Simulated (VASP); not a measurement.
# Dielectric function of SrCl2, part 3 of 3

What does the band structure of SrCl2 give for its optical response? The cell is of the fluorite type, one of the forms listed for this formula. The start is a cell from a database of measured crystal structures.

VASP 6.6.1, plane waves and PAW; the level of theory is named at each step.

So far, gap on the k-mesh (eV): step 2 (ground state) 5.33. Also mean electronic dielectric tensor with local fields: step 4 (static response with local fields) 2.92.

### Step 5. Spectrum at LDA

This step: LDA; plane waves and PAW (Sr_sv, Cl) (VASP 6.6.1).

The spectrum is made again with LDA.

Input file INCAR:

```
SYSTEM = SrCl2
PREC = Accurate
ENCUT = 400
EDIFF = 1E-07
NELM = 100
ISMEAR = 0
SIGMA = 0.05
LREAL = .FALSE.
ALGO = Normal
GGA = CA
NBANDS = 52
LWAVE = .FALSE.
LCHARG = .FALSE.
KPAR = 4
LOPTICS = .TRUE.
NEDOS = 2000
CSHIFT = 0.15
```

Input file POSCAR:

```
SrCl2
1.0
    0.0000000000      3.4883500000      3.4883500000
    3.4883500000      0.0000000000      3.4883500000
    3.4883500000      3.4883500000      0.0000000000
Sr Cl
1 2
Direct
    0.0000000000      0.0000000000      0.0000000000
    0.7500000000      0.7500000000      0.7500000000
    0.2500000000      0.2500000000      0.2500000000
```

Input file KPOINTS:

```
Automatic mesh
0
Gamma
8 8 8
0 0 0
```

PAW data sets: Sr_sv and Cl (PBE family, release 64).

The run is started by

```bash
> mpirun -np 4 vasp_std
```

Log:

```text
[banner, memory and clock lines left out]
running    4 mpi-ranks, on    1 nodes
 distrk:  each k-point on    1 cores,    4 groups
 distr:  one band on    1 cores,    1 groups

 POSCAR found type information on POSCAR SrCl
 POSCAR found :  2 types and       3 ions
|                                                                             |
|               ----> ADVICE to this user running VASP <----                  |
|                                                                             |
|     You enforced a specific xc type in the INCAR file but a different       |
|     [... a line on the potential file left out ...]
|     I HOPE YOU KNOW WHAT YOU ARE DOING!                                     |
|                                                                             |

 LDA part: xc-table for (Slater(with rela. corr.)+CA(PZ))
 , standard interpolation
 POSCAR, INCAR and KPOINTS ok, starting setup
 FFT: planning ... GRIDC
 FFT: planning ... GRID_SOFT
 FFT: planning ... GRID
 WAVECAR not read
 entering main loop
       N       E                     dE             d eps       ncg     rms          rms(c)
DAV:   1     0.109487156895E+03    0.10949E+03   -0.79954E+03  3016   0.337E+02
DAV:   2    -0.929543337898E+01   -0.11878E+03   -0.11296E+03  3712   0.109E+02
DAV:   3    -0.142981403467E+02   -0.50027E+01   -0.49407E+01  3828   0.193E+01
DAV:   4    -0.144024669203E+02   -0.10433E+00   -0.10420E+00  3928   0.236E+00
DAV:   5    -0.144034864924E+02   -0.10196E-02   -0.10195E-02  3568   0.205E-01    0.143E+01
DAV:   6    -0.141527110455E+02    0.25078E+00   -0.13435E-01  3552   0.133E+00    0.912E+00
DAV:   7    -0.141286719086E+02    0.24039E-01   -0.99994E-02  4060   0.104E+00    0.166E+00
DAV:   8    -0.141238018799E+02    0.48700E-02   -0.16763E-02  3536   0.368E-01    0.209E-01
DAV:   9    -0.141241146530E+02   -0.31277E-03   -0.89800E-04  3640   0.845E-02    0.881E-02
DAV:  10    -0.141242875918E+02   -0.17294E-03   -0.42458E-05  3368   0.175E-02    0.326E-02
DAV:  11    -0.141243291762E+02   -0.41584E-04   -0.12363E-05  3496   0.996E-03    0.195E-02
DAV:  12    -0.141243305370E+02   -0.13609E-05   -0.15038E-06  4052   0.351E-03    0.881E-03
DAV:  13    -0.141243311933E+02   -0.65626E-06   -0.17613E-07  3436   0.104E-03    0.221E-03
DAV:  14    -0.141243312153E+02   -0.22034E-07   -0.42260E-08  3540   0.628E-04
   1 F= -.14124331E+02 E0= -.14124331E+02  d E =-.458818E-13
 optical routines
 imaginary and real dielectric function
 recalculating local potential from charge density
 direction            1
 direction            2
 direction            3
```

Wall time 8.4 s (4 MPI ranks of Intel Xeon 6975P-C (Granite Rapids), shared host); peak memory 0.9 GiB.

From OUTCAR (step 5):

```text
   NELECT =      24.0000    total number of electrons

 E-fermi :   0.1566

 k-point     1 :       0.0000    0.0000    0.0000
  band No.  band energies     occupation
    ...
      8      -2.2768      2.00000
      9      -2.2768      2.00000
     10      -0.4267      2.00000
     11      -0.4267      2.00000
     12      -0.4267      2.00000
     13       4.7999      0.00000
     14       5.7413      0.00000
     15       5.7413      0.00000
     16       8.6280      0.00000
     17       8.6280      0.00000
    ...

  Total       -1.4213574     -1.4213574     -1.4213574      0.0000000      0.0000000     -0.0000000
  in kB      -26.8240104    -26.8240104    -26.8240104      0.0000000      0.0000000     -0.0000000
  external PRESSURE =     -26.8240104 kB  Pullay stress =       0.0000000 kB

 POSITION                                       TOTAL-FORCE (eV/Angst)
 -----------------------------------------------------------------------------------
      0.00000      0.00000      0.00000        -0.000000     -0.000000     -0.000000
      5.23252      5.23252      5.23252         0.000000      0.000000      0.000000
      1.74418      1.74418      1.74418        -0.000000     -0.000000     -0.000000
 -----------------------------------------------------------------------------------
    total drift:                                0.000000     -0.000000      0.000000

  FREE ENERGIE OF THE ION-ELECTRON SYSTEM (eV)
  ---------------------------------------------------
  free  energy   TOTEN  =       -14.1243312153 eV

  energy  without entropy=      -14.1243312153  energy(sigma->0) =      -14.12433122

[... 9 parts as in an earlier step ...]

[... 8 further parts left out ...]
```

The PAW data sets were made with PBE, though LDA sets exist; this is a small mismatch.

This step gave:

| Quantity | Value |
| --- | --- |
| free energy (TOTEN) | -14.12 eV |
| Fermi energy | 0.1566 eV |
| pressure | -2.682 GPa |
| gap on the k-mesh | 4.878 eV |
| least direct gap on the k-mesh | 5.149 eV |

Absorption under the direct gap is the tail of the CSHIFT broadening, and fine structure depends on the mesh. The imaginary dielectric function, xx by photon energy; read off at these points:

| photon energy (eV) | imaginary dielectric function, xx |
| --- | --- |
| 0.0 | 0 |
| 1.0 | 0.00934 |
| 2.0 | 0.0208 |
| 3.0 | 0.0382 |
| 4.0 | 0.0720 |
| 5.0 | 0.199 |
| 6.0 | 1.25 |
| 7.0 | 4.95 |
| 7.3 | 7.57 |
| 8.0 | 5.34 |
| 9.0 | 3.60 |
| 9.3 | 4.17 |
| 10.0 | 2.59 |
| 11.0 | 2.21 |
| 12.0 | 2.14 |
| 12.2 | 2.41 |
| 13.0 | 2.25 |
| 14.0 | 1.86 |
| 15.0 | 1.63 |
| 16.0 | 1.19 |
| 17.0 | 0.650 |
| 18.0 | 0.732 |
| 19.0 | 0.546 |
| 20.0 | 0.522 |
| 21.0 | 1.71 |
| 21.8 | 2.01 |
| 22.0 | 1.90 |
| 23.0 | 1.99 |
| 24.0 | 0.718 |

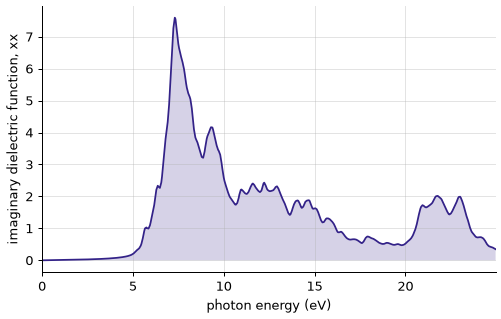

Imaginary dielectric function, xx against photon energy.

Real dielectric function, xx against photon energy:

```
photon energy (eV)  real dielectric function, xx
               0.0                          3.37
               2.5                          3.58
               5.0                          4.79
               7.5                          2.85
              10.0                        -0.248
              12.5                         0.535
              15.0                        0.0576
              17.5                         0.423
              20.0                          1.25
              22.5                         0.369
```

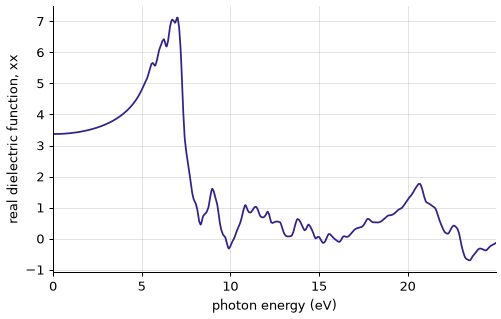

Real dielectric function, xx, plotted against photon energy.

### Step 6. What came out

| Quantity | Value |
| --- | --- |
| PBE, independent particles | eps xx at zero frequency 3.22, centre of weight of eps2 xx, over the range kept, at 12.73 eV, mesh 8×8×8 |
| LDA, independent particles | eps xx at zero frequency 3.37, centre of weight of eps2 xx, over the range kept, at 12.40 eV, mesh 8×8×8 |
| PBE, with local fields | eps 2.92, 2.92, 2.92 |

What this shows: Local fields, and the bands above those summed, take the mean static value from 3.22 to 2.92. Excitons and quasiparticle shifts are absent, so the onset can't be set against measurement and its shape can differ. Spin-orbit coupling is left out; with Sr in the cell it can split or shift band edges, by an amount that depends on which atoms form them and isn't tested here.

[Lines on the potential files, build, host, timing and source positions are cut from VASP's logs without a mark.]

[Logs are printed without paths, hosts, clocks, repeated set-up lines and the standing remarks that a program may print on its own settings, such as how far it seeks lower states.]

[Hosts, paths, dates, database ids (printed as entryN), source tags and the programs' standing remarks are cut or masked in the printed files.]
